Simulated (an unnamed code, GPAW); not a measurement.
# TiS (model structure): what the settings do to the optical spectrum, part 2 of 2

Settings are changed, step by step, from a base run on TiS (model structure). The structure is a model built here, which may or may not match a known phase. The cell is first relaxed with the unnamed code.

GPAW 26.7.0; DFT, PBE, plane-wave PAW (GPAW data sets), scalar-relativistic, RPA, optical limit.

So far. Step 3 (Ground state): There are states at the Fermi level within the smearing, so the occupations stay smeared and the carriers get a Drude term.

### Step 8. One more variant

In this try the input is made faulty on purpose, to show what that does.

df.py reads:

```python
from gpaw.response.df import DielectricFunction

df = DielectricFunction('full.gpw', frequencies={'type': 'nonlinear', 'domega0': 0.03, 'omega2': 8},
                        ecut=50,
                        eta=0.15,
                        nbands=58,
                        rate=0.03,
                        txt='df.txt')
for direction in ['z']:
    df.get_dielectric_function(xc='RPA', direction=direction, filename=f'df_{direction}.csv')
```

Started as:

```bash
> OMP_NUM_THREADS=1 python df.py
```

The log of the run:

```text
Using integrator: PointIntegrator
NonLinearFrequencyDescriptor(from 0.000 to 76.487 eV, 515 points)
Nonperiodic BCs:  [False False  True]
Using integrator: PointIntegrator
NonLinearFrequencyDescriptor(from 0.000 to 76.487 eV, 515 points)
Nonperiodic BCs:  [False False  True]
Using integrator: PointIntegrator

Calculating chi0 body with:
    Ground state adapter containing:
    Number of spins: 1
    Number of kpoints: 400
    Number of irreducible kpoints: 121
    Number of completely occupied states: 16
    Number of partially occupied states: 21

    Linear response parametrization:
    q_c: [0.0, 0.0, 0.0]
    Number of frequency points: 515
    Planewave cutoff: 50.0
    Number of bands: 58
    Number of planewaves: 157
    Broadening (eta): 0.15

Integrating chi0 body.

Symmetries of q_c:
    Direct symmetries (Uq -> q): 2
    Indirect symmetries (TUq -> q): 2
In total 4 allowed symmetries.

121 groups of equivalent kpoints. 69.75% reduction.

Integral kind: spectral function

Calculating chi0 optical extensions with:
    Ground state adapter containing:
    Number of spins: 1
    Number of kpoints: 400
    Number of irreducible kpoints: 121
    Number of completely occupied states: 16
    Number of partially occupied states: 21

    Linear response parametrization:
    Number of frequency points: 515
    Planewave cutoff: 50.0
    Number of bands: 58
    Number of planewaves: 157
    Broadening (eta): 0.15
Integrating chi0 head and wings.

Symmetries of q_c:
    Direct symmetries (Uq -> q): 2
    Indirect symmetries (TUq -> q): 2
In total 4 allowed symmetries.

121 groups of equivalent kpoints. 69.75% reduction.

Integral kind: spectral function wings

Calculating drude chi0 with:
    Number of frequency points:515
    Plasma frequency decay rate: 0.03 eV

    Ground state adapter containing:
    Number of spins: 1
    Number of kpoints: 400
    Number of irreducible kpoints: 121
    Number of completely occupied states: 16
    Number of partially occupied states: 21

Symmetries of q_c:
    Direct symmetries (Uq -> q): 2
    Indirect symmetries (TUq -> q): 2
In total 4 allowed symmetries.

121 groups of equivalent kpoints. 69.75% reduction.

Integral kind: intraband
Plasma frequency:
[[2.92-0.j 0.  +0.j 0.  -0.j]
 [0.  +0.j 2.92-0.j 0.  +0.j]
 [0.  -0.j 0.  +0.j 0.  +0.j]]
```

The run finished. A setting was moved off its sound value on purpose, so it serves as a test and not as the result.

The fault put into the input: no Coulomb truncation for a sheet.

The cure is to go back to the base run's input.

### Step 9. Broadening, 0.3 eV

Only the lines' width or shape changes, not the transitions.

df.py reads:

```python
from gpaw.response.df import DielectricFunction

df = DielectricFunction('full.gpw', frequencies={'type': 'nonlinear', 'domega0': 0.03, 'omega2': 8},
                        ecut=50,
                        eta=0.3,
                        nbands=58,
                        truncation='2D',
                        rate=0.03,
                        txt='df.txt')
for direction in ['x']:
    df.get_polarizability(xc='RPA', direction=direction, filename=f'df_{direction}.csv')
```

Started as:

```bash
> OMP_NUM_THREADS=1 python df.py
```

The log of the run:

```text
Using integrator: PointIntegrator
NonLinearFrequencyDescriptor(from 0.000 to 76.487 eV, 515 points)
Nonperiodic BCs:  [False False  True]
Using integrator: PointIntegrator
NonLinearFrequencyDescriptor(from 0.000 to 76.487 eV, 515 points)
Nonperiodic BCs:  [False False  True]
Using integrator: PointIntegrator

Calculating chi0 body with:
    Ground state adapter containing:
    Number of spins: 1
    Number of kpoints: 400
    Number of irreducible kpoints: 121
    Number of completely occupied states: 16
    Number of partially occupied states: 21

[...]
Integral kind: spectral function wings

Calculating drude chi0 with:
    Number of frequency points:515
    Plasma frequency decay rate: 0.03 eV

    Ground state adapter containing:
    Number of spins: 1
    Number of kpoints: 400
    Number of irreducible kpoints: 121
    Number of completely occupied states: 16
    Number of partially occupied states: 21

Symmetries of q_c:
    Direct symmetries (Uq -> q): 2
    Indirect symmetries (TUq -> q): 2
In total 4 allowed symmetries.

121 groups of equivalent kpoints. 69.75% reduction.

Integral kind: intraband
Plasma frequency:
[[2.92-0.j 0.  +0.j 0.  -0.j]
 [0.  +0.j 2.92-0.j 0.  +0.j]
 [0.  -0.j 0.  +0.j 0.  +0.j]]
```

Read-outs, printed or worked out from the files:

- strongest absorbance peak: 5.685 eV
- peak absorbance: 12.72 %

The absorbance of the free sheet has structure finer than the step of the table below, so its rows give means over 1 eV, whole bins alone (the curve runs from 0.305 to 15.1 eV). Peaks (eV: height): base run 1.5: 8.67, 5.6: 14.4, 7.0: 11.4, 8.5: 10.2; broadening, 0.3 eV 1.6: 6.83, 5.7: 12.7.

The runs together. Absorbance of the free sheet against photon energy; means over each step:

```
photon energy (eV)  base run (%)  broadening, 0.3 eV (%)
                 1          4.44                    4.03
                 2          5.70                    5.46
                 3          4.41                    4.61
                 4          6.38                    6.43
                 5          10.1                    9.72
                 6          12.5                    11.8
                 7          10.1                    9.97
                 8          8.78                    8.87
                 9          8.79                    8.80
                10          8.74                    8.72
                11          9.03                    8.81
                12          7.48                    7.55
                13          6.65                    6.72
                14          5.90                    5.95
```

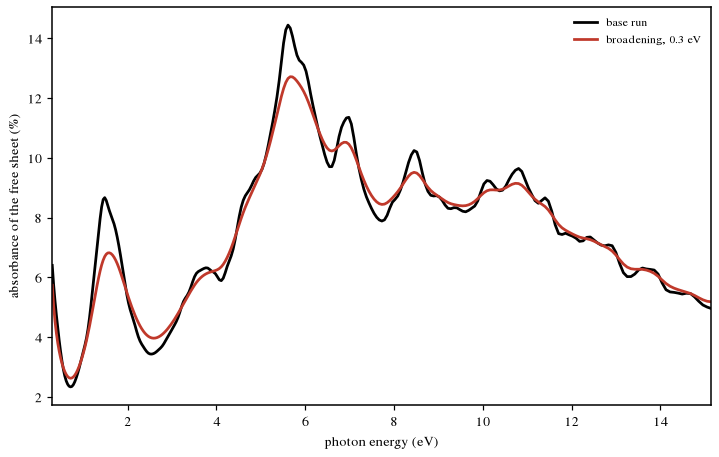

Absorbance of the free sheet against photon energy.

The strongest peak goes from 5.62 to 5.68 eV.

### Step 10. Outcome

| Item | Value |
| --- | --- |
| strongest absorbance peak | 5.62 eV |
| peak absorbance | 14.4 % |

What this shows: In the base run the highest peak of the absorbance, the carriers’ rise at the lowest energies apart, is 14.4 % of normally incident light, at 5.62 eV (E ∥ x, up to 15 eV). The carriers' damping of 0.03 eV is typed, not computed; it shapes the response at the lowest energies. The run has no spin polarisation; magnetic order or correlation, untested here, could change the spectrum. The sum runs over mesh points, so small or evenly spaced maxima can still be ripples of the mesh. The curves end at 15 eV, about where the summed bands run out. GPAW gives the polarisability directly, with the Coulomb interaction cut off across the sheet. In this version of GPAW the matrix elements of the optical limit are incomplete, which can lower ε − 1 by up to a tenth where first-row anions or d states rule, and shift it by more in d metals. GPAW's carrier term has the form −ωp²/(ω + i·rate)², which damps like twice the rate and fails at low energy, so the curves leave the lowest energies out.

[Machine, clock and banner lines and Python warnings are left out of the logs.]

[Logs are printed without paths, hosts, clocks, repeated set-up lines and the standing remarks that a program may print on its own settings, such as how far it seeks lower states.]

[Hosts, paths, dates, database ids (printed as entryN), source tags and the programs' standing remarks are cut or masked in the printed files.]
